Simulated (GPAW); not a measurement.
# BeTe (F-43m): one start, several treatments of the self-energy

Aim: compare treatments of exchange, screening and correlation for the gap of BeTe (F-43m).

Method: PBE and many-body steps on it, plane waves, in GPAW 26.7.0.

The database entry behind the starting cell differs from later determinations by our own check (an axis about 1.5 % short against later determinations), so it need not match the best structure at ambient conditions.

### 1. The structure

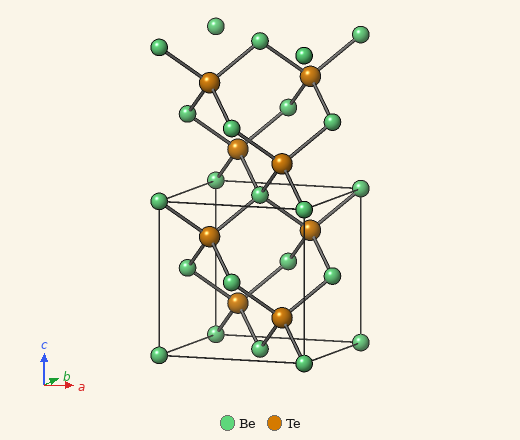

Start, viewed slightly off an axis; beryllium green, tellurium orange. 1×1×2 cells are drawn. This picture shows the conventional cell, with its axes. Bonds to atoms that aren't drawn are left out. Some periodic images of atoms are drawn too.

Coordinates:

```xyz
2
Lattice="0.0000 2.7700 2.7700 2.7700 0.0000 2.7700 2.7700 2.7700 0.0000" Properties=species:S:1:pos:R:3 pbc="T T T"
Be    0.0000    0.0000    0.0000
Te    1.3850    1.3850    1.3850
```

The cell and positions come from the Crystallography Open Database and are kept as given unless a step says otherwise. Spin-orbit coupling is left out unless a step names it.

### 2. Empty states on the mesh, 6×6×6 mesh, 233 bands

This step: GPAW 26.7.0; DFT, PBE, plane waves, PAW.

The sums over transitions need many empty states on a uniform mesh; this step solves for them.

run.py

```python
import json
import numpy as np
from gpaw.mpi import world
from gpaw import GPAW

calc = GPAW('gs.gpw').fixed_density(kpts={'size': (6, 6, 6), 'gamma': True},
    parallel={'domain': 1, 'band': 1},
    txt='nscf.txt')
calc.diagonalize_full_hamiltonian(nbands=233)
calc.write('full.gpw', mode='all')
res = {}
kpts = calc.get_ibz_k_points()
res['kpts'] = kpts
res['eigenvalues'] = [calc.get_eigenvalues(kpt=k) for k in range(len(kpts))]
res['n_electrons'] = calc.get_number_of_electrons()

if world.rank == 0:
    with open('result.json', 'w') as f:
        json.dump(res, f, default=lambda x: x.tolist())
```

Command:

```
mpirun -n 12 gpaw python run.py
```

Numbers of over 12 decimals in the logs are rounded to 6 here.

The log of the run:

```text
Diagonalizing LCAO Hamiltonian
Converting LCAO to pw mode
convergence criteria:
- Maximum integral of absolute [eigenst]ate change: 4e-08 eV^2 / valence electron
maximum number of iterations: 100

SCF iterations
|iter     |     time |      energy | eigst |  dens |
|iter:   1|  |             | +1.09 |       |
|iter:   2|  |             | -0.55 |       |
|iter:   3|  |             | -2.35 |       |
|iter:   4|  |             | -3.92 |       |
|iter:   5|  |             | -5.29 |       |
|iter:   6|  |             | -6.56 |       |
|iter:   7|  |             | -7.47c|       |
SCF steps: 7
  __  _  _
 | _ |_)|_||  |
 |__||  | ||/\| - 26.7.0

Input parameters:
  mode=PW(ecut=600.0),
  convergence={'density': 1e-06, 'bands': -3},
  gpts=array([24, 24, 24]),
  kpts=MonkhorstPack(size=(6, 6, 6), gamma=True),
  maxiter=100,
  nbands=11,
  occupations=Occupations(name='fermi-dirac', width=0.001, fixmagmom=False),
  parallel={'domain': 1, 'band': 1},
  xc=XC(name='PBE')
Matrix size: 1411x1411
# Writing to full.gpw (mode='all')
  [... matrices ...]

timing:  # [seconds]
  Total: 9.374  # ━━━━━━━━━━━━━━━━━━━━━━━━━━━━━━━━━━━━━━━━━━━━━━━━━━━━━━━━━━━
```

It took 23 s on 12 MPI ranks of AMD EPYC 7R43, shared host; peak memory 3.4 GiB.

Numbers from this step:

```
gap                                                           : 1.858 eV
k of the valence top                                          : 0, 0, 0
k of the conduction bottom                                    : 0.5, 0.5, 0
least direct gap                                              : 3.585 eV
k points computed                                             : 16
lowest point of the top converged band, above the valence top : 162.7746 eV
```

On this mesh the gap is 1.858 eV.

### 3. G0W0, Godby-Needs plasmon pole

Now the one-shot GW correction: screening in the RPA, then the self-energy of the levels asked for.

This step: G0W0 with a vertex from the rALDA kernel on PBE, plane waves, PAW.

run.py

```python
import json
import numpy as np
from gpaw.mpi import world
from gpaw.response.g0w0 import G0W0

gw = G0W0('full.gpw',
    filename='gw',
    kpts=[0, 12],
    bands=(2, 6),
    ecut=175,
    nbands=223,
    integrate_gamma='WS',
    ppa=True,
    xc='rALDA',
    fxc_mode=None,
    fxc_modes=['GWP', 'GWS', 'GWG'],
    do_GW_too=True)
gw.calculate()
res = {mode: {k: v for k, v in r.items() if k != 'sigma_eskwn'}
       for mode, r in gw.all_results.items()}

if world.rank == 0:
    with open('result.json', 'w') as f:
        json.dump(res, f, default=lambda x: x.tolist())
```

Command:

```
mpirun -n 12 gpaw python run.py
```

The log of the run:

```text
Using integrator: PointIntegrator
FrequencyGridDescriptor(from 0.000+0.000j to 0.000+27.211j eV, 2 points)
Nonperiodic BCs:  [False False False]
Using integrator: PointIntegrator
FrequencyGridDescriptor(from 0.000+0.000j to 0.000+27.211j eV, 2 points)
Nonperiodic BCs:  [False False False]
  ___  _ _ _
 |   || | | |
 | | || | | |
 |__ ||_____|
 |___|

BZ k-points: Symmetries present (total): 24

  [... matrices ...]
216 k-points: 6 x 6 x 6 Monkhorst-Pack grid + [1/12,1/12,1/12]
16 k-points in the irreducible part of the Brillouin zone
       k-points in crystal coordinates                weights
   0:     0.00000000    0.00000000    0.00000000          1/216
   1:     0.16666667    0.16666667    0.00000000          6/216
   2:     0.16666667    0.16666667    0.16666667          8/216
   3:     0.33333333    0.16666667    0.16666667         12/216
   4:     0.33333333    0.33333333   -0.33333333         12/216
   5:     0.33333333    0.33333333    0.00000000          6/216
   6:     0.33333333    0.33333333    0.16666667         24/216
   7:     0.33333333    0.33333333    0.33333333          8/216
   8:     0.50000000    0.33333333   -0.33333333         24/216
   9:     0.50000000    0.33333333   -0.16666667         12/216
          ...
  15:     0.50000000    0.50000000    0.50000000          4/216

Distributing spins, k-points and bands (1 x 2 x 4) over 12 processes
Number of blocks: 1

Quasi particle states:
k-points (IBZ indices): [0, 12]
Band range: (2, 6)
  [... matrices ...]
Computational parameters:
Plane wave cut-off: 175 eV
Number of bands: 223
Coulomb cutoff: None
Broadening: 0.1 eV

fxc modes: GW, GWG, GWP, GWS
Kernel: rALDA
Using Godby-Needs plasmon-pole approximation:
  Fitting energy: i*E0, E0 = 1.000 Hartree
Summing all q:

Calculating screened Coulomb potential
No Coulomb truncation
FrequencyGridDescriptor(from 0.000+0.000j to 0.000+27.211j eV, 2 points)
Removing empty qpoint cache files...

Calculating chi0 body with:
    Ground state adapter containing:
    Number of spins: 1
    Number of kpoints: 216
    Number of irreducible kpoints: 16
    Number of completely occupied states: 4
    Number of partially occupied states: 4
    Occupied states memory: 0.84375 M / cpu

    Linear response parametrization:
    q_c: [1.3877787807814457e-17, 1.3877787807814457e-17, 1.3877787807814457e-17]
    Number of frequency points: 2
    Planewave cutoff: 175.0
    Number of bands: 223
    Number of planewaves: 229
    Broadening (eta): 1e-06
    comm.size: 12
    kncomm.size: 12
    blockcomm.size: 1

    Memory estimate of potentially large arrays:
        chi0_wGG: 1.600372 M / cpu
Integrating chi0 body.

Symmetries of q_c:
    Direct symmetries (Uq -> q): 24
    Indirect symmetries (TUq -> q): 24
In total 48 allowed symmetries.

  [... matrices ...]
16 groups of equivalent kpoints. 92.592593% reduction.

Integral kind: response function
Integrating chi0 head and wings.

Symmetries of q_c:
    Direct symmetries (Uq -> q): 24
    Indirect symmetries (TUq -> q): 24
In total 48 allowed symmetries.

  [... matrices ...]
16 groups of equivalent kpoints. 92.592593% reduction.

Integral kind: response function wings
Calculating rALDA kernel at 175.0 eV cutoff
q point 0 complete
q point 1 complete
q point 2 complete
q point 3 complete
q point 4 complete
q point 5 complete
q point 6 complete
q point 7 complete
q point 8 complete
q point 9 complete
q point 10 complete
[... the further q-points ...]

Results:
f:      Occupation numbers
eps:     KS-eigenvalues [eV]
vxc:     KS vxc [eV]
exx:     Exact exchange [eV]
sigma:   Self-energies [eV]
dsigma:  Self-energy derivatives
Z:       Renormalization factors
qp:      QP-energies [eV]

k-point 0 (0): (0.000, 0.000, 0.000)                GWP
band       f     eps     vxc     exx   sigma  dsigma       Z      qp
                                                                  GWP
   2   1.000   5.561 -14.534 -16.109   0.661  -0.263   0.792   4.838
   3   1.000   5.561 -14.534 -16.109   0.661  -0.263   0.792   4.838
   4   0.000   9.146 -10.888  -6.448  -4.298  -0.274   0.785   9.257
   5   0.000   9.146 -10.888  -6.448  -4.298  -0.274   0.785   9.257
                                                                  GWS
   2   1.000   5.561 -14.534 -16.109   1.312  -0.225   0.816   5.346
   3   1.000   5.561 -14.534 -16.109   1.312  -0.225   0.816   5.346
[...]
GWG
[...]
GW
[...]
k-point 1 (12): (0.500, 0.500, 0.000)                GWP
band       f     eps     vxc     exx   sigma  dsigma       Z      qp
                                                                  GWP
[...]
GWS
[...]
GWG
[...]
GW
[...]
3   1.000   2.726 -12.666 -15.429   1.665  -0.276   0.784   1.865
   4   0.000   7.420  -9.495  -5.687  -3.740  -0.231   0.812   7.475
   5   0.000   8.171 -10.359  -6.455  -3.846  -0.243   0.804   8.217
```

The job ended after 26 min (12 MPI ranks; peak memory 11 GiB).

This step gave:

```yaml
gap_with_the_vertex_in_the_polarisability: 2.490 eV
gap_with_the_vertex_in_the_self_energy: 2.696 eV
gap_with_the_vertex_in_both: 2.614 eV
g0w0_gap_on_the_points_computed: 2.581 eV
least_direct_g0w0_gap_on_the_computed_points: 4.536 eV
z_at_the_valence_top: 0.8011
z_at_the_conduction_bottom: 0.8122
starting_gap_on_the_mesh: 1.858 eV
k_of_the_valence_top: 0, 0, 0
k_of_the_conduction_bottom: 0.5, 0.5, 0
```

The gap on the mesh goes from 1.86 eV to 2.58 eV, a correction of +0.72 eV.

### 4. G0W0 with rALDA vertex

Edit run.py of step 3 so:

```diff
@@ -9,4 +9,4 @@
     bands=(2, 6),
-    ecut=175,
-    nbands=223,
+    ecut=105,
+    nbands=103,
     integrate_gamma='WS',
@@ -14,5 +14,3 @@
     xc='rALDA',
-    fxc_mode=None,
-    fxc_modes=['GWP', 'GWS', 'GWG'],
-    do_GW_too=True)
+    fxc_mode='GWG')
 gw.calculate()
```

Command:

```
mpirun -n 12 gpaw python run.py
```

The log of the run:

```text
Using integrator: PointIntegrator
FrequencyGridDescriptor(from 0.000+0.000j to 0.000+27.211j eV, 2 points)
Nonperiodic BCs:  [False False False]
Using integrator: PointIntegrator
FrequencyGridDescriptor(from 0.000+0.000j to 0.000+27.211j eV, 2 points)
Nonperiodic BCs:  [False False False]
  ___  _ _ _
 |   || | | |
 | | || | | |
 |__ ||_____|
 |___|

BZ k-points: Symmetries present (total): 24

  [... matrices ...]
216 k-points: 6 x 6 x 6 Monkhorst-Pack grid + [1/12,1/12,1/12]
16 k-points in the irreducible part of the Brillouin zone
       k-points in crystal coordinates                weights
   0:     0.00000000    0.00000000    0.00000000          1/216
   1:     0.16666667    0.16666667    0.00000000          6/216
   2:     0.16666667    0.16666667    0.16666667          8/216
[...]
9:     0.50000000    0.33333333   -0.16666667         12/216
          ...
  15:     0.50000000    0.50000000    0.50000000          4/216

Distributing spins, k-points and bands (1 x 2 x 4) over 12 processes
Number of blocks: 1

Quasi particle states:
k-points (IBZ indices): [0, 12]
Band range: (2, 6)
  [... matrices ...]
Computational parameters:
Plane wave cut-off: 105 eV
Number of bands: 103
Coulomb cutoff: None
Broadening: 0.1 eV

fxc modes: GWG
Kernel: rALDA
Using Godby-Needs plasmon-pole approximation:
  Fitting energy: i*E0, E0 = 1.000 Hartree
Summing all q:

Calculating screened Coulomb potential
No Coulomb truncation
FrequencyGridDescriptor(from 0.000+0.000j to 0.000+27.211j eV, 2 points)
Removing empty qpoint cache files...

Calculating chi0 body with:
    Ground state adapter containing:
    Number of spins: 1
    Number of kpoints: 216
    Number of irreducible kpoints: 16
    Number of completely occupied states: 4
[...]
Linear response parametrization:
    q_c: [1.3877787807814457e-17, 1.3877787807814457e-17, 1.3877787807814457e-17]
    Number of frequency points: 2
    Planewave cutoff: 105.0
    Number of bands: 103
    Number of planewaves: 113
    Broadening (eta): 1e-06
    comm.size: 12
    kncomm.size: 12
    blockcomm.size: 1

    Memory estimate of potentially large arrays:
        chi0_wGG: 0.389679 M / cpu
Integrating chi0 body.

Symmetries of q_c:
    Direct symmetries (Uq -> q): 24
    Indirect symmetries (TUq -> q): 24
In total 48 allowed symmetries.

  [... matrices ...]
16 groups of equivalent kpoints. 92.592593% reduction.

Integral kind: response function
Integrating chi0 head and wings.

Symmetries of q_c:
    Direct symmetries (Uq -> q): 24
    Indirect symmetries (TUq -> q): 24
In total 48 allowed symmetries.

  [... matrices ...]
16 groups of equivalent kpoints. 92.592593% reduction.

Integral kind: response function wings
Calculating rALDA kernel at 105.0 eV cutoff
q point 0 complete
q point 1 complete
q point 2 complete
[...]
q point 9 complete
q point 10 complete
[... the further q-points ...]

Results:
f:      Occupation numbers
eps:     KS-eigenvalues [eV]
vxc:     KS vxc [eV]
exx:     Exact exchange [eV]
sigma:   Self-energies [eV]
dsigma:  Self-energy derivatives
Z:       Renormalization factors
qp:      QP-energies [eV]

k-point 0 (0): (0.000, 0.000, 0.000)                GWG
band       f     eps     vxc     exx   sigma  dsigma       Z      qp
                                                                  GWG
   2   1.000   5.561 -14.534 -16.109   1.332  -0.236   0.809   5.365
   3   1.000   5.561 -14.534 -16.109   1.332  -0.236   0.809   5.365
   4   0.000   9.146 -10.888  -6.448  -3.482  -0.239   0.807   9.919
[...]
k-point 1 (12): (0.500, 0.500, 0.000)                GWG
band       f     eps     vxc     exx   sigma  dsigma       Z      qp
                                                                  GWG
[...]
4   0.000   7.420  -9.495  -5.687  -3.160  -0.214   0.823   7.953
   5   0.000   8.171 -10.359  -6.455  -3.250  -0.227   0.815   8.704
```

Wall time 5.9 min (12 MPI ranks); peak memory 6.5 GiB; 32 min of CPU time.

Numbers from this step:

* quasiparticle gap on the points computed: 2.588 eV
* least direct quasiparticle gap on the computed points: 4.555 eV
* Z at the valence top: 0.8091
* Z at the conduction bottom: 0.8234
* starting gap on the mesh: 1.858 eV
* k of the valence top: 0, 0, 0
* k of the conduction bottom: 0.5, 0.5, 0

Against G0W0 in GPAW (6×6×6 mesh, 223 bands, screening to 175 eV, Godby-Needs plasmon pole), the gap moves by +0.007 eV.

### 5. Side by side

Times are wall times on 12 MPI ranks of AMD EPYC 7R43, shared host, good to a factor of about two.

| run | mesh | bands | screening cutoff (eV) | DFT gap (eV) | gap on the mesh (eV) | direct (eV) | time |
| --- | --- | --- | --- | --- | --- | --- | --- |
| G0W0, Godby-Needs plasmon pole | 6×6×6 | 223 | 175 | 1.858 | 2.581 | 4.536 | 26 min |
| G0W0 with rALDA vertex | 6×6×6 | 103 | 105 | 1.858 | 2.588 | 4.555 | 5.9 min |

### 6. Results

| Item | Value |
| --- | --- |
| G0W0, Godby-Needs plasmon pole | 2.581 eV |
| G0W0 with rALDA vertex | 2.588 eV |
| known limits | not at the basis limit; no spin-orbit coupling |

What this shows: G0W0 with rALDA vertex: +0.007 eV against G0W0, Godby-Needs plasmon pole, at other bands or cutoff, so not like for like. With the rALDA kernel as a vertex the gap is 2.49 eV (in the polarisability), 2.70 eV (in the self-energy) and 2.61 eV (in both), against 2.58 eV without. Bands and cutoff are finite, so the gap is not at the basis limit. The miss can reach some tenths of an eV and take either sign; the mesh is an error of its own. These stock PAW sets were not made for GW; the filled d or f shell of Te lies in the frozen core, which bears on start and correction. In the G0W0 runs levels were corrected at 2 k points alone, so a gap called «on the mesh» is the least over those, and an edge elsewhere would be missed. The many-body steps are scalar-relativistic: spin-orbit coupling is not in them.

[Paths, hosts, dates, memory and timing lines, banners, echoed tables and standing remarks are left out of the program output.]

[Logs are printed without paths, hosts, clocks, repeated set-up lines and the standing remarks that a program may print on its own settings, such as how far it seeks lower states.]

[Runs of the session that timed out or met a known fault of the program may be left out.]

[Hosts, paths, dates, database ids (printed as entryN), source tags and the programs' standing remarks are cut or masked in the printed files.]
